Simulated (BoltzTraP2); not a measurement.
# KLuS₂: S against the chemical potential

KLuS₂ in the trigonal space group R3̄m; a = 3.949 Å and c = 21.871 Å. Bands from the unnamed code with LDA, interpolated and summed by BoltzTraP2 with a constant relaxation time.

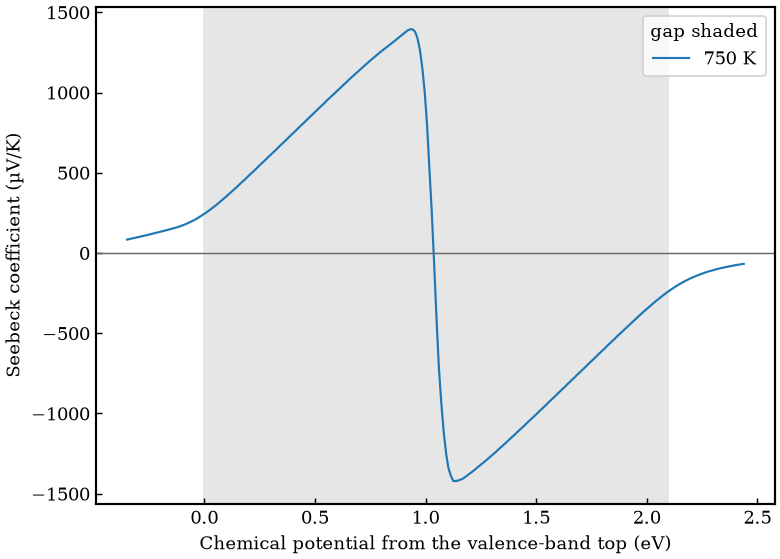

At 750 K S reaches 1394 µV/K on the hole side of the gap and −1421 µV/K on the electron side. It passes through zero at 1.04 eV, where the parts of holes and electrons cancel, close to the middle of the gap. The rule of Goldsmid and Sharp, E_g ≈ 2e|S|T at the largest |S|, gives 2.13 eV; the gap of these bands is 2.10 eV. LDA tends to make gaps too small, and the peaks with them.

Unless a measurement is named, the values are calculated.

Wall times in the study that this comes from, which may hold more runs than are used here (LDA, KLuS2, 4 atoms), all on 2 threads of Intel Xeon Platinum 8488C (Sapphire Rapids), shared host:

| program | run | k-mesh | cutoff | dense mesh | wall time |
| --- | --- | --- | --- | --- | --- |
| unnamed code | SCF | 9×9×9 | 420 eV | – | 5.7 s |
| unnamed code | SCF, dense-mesh levels and bands, from a saved state | 9×9×9 | 420 eV | 18×18×18 | 24 s |
| BoltzTraP2 | BoltzTraP2 interpolation and integration | – | – | 18×18×18 | 6.6 s |
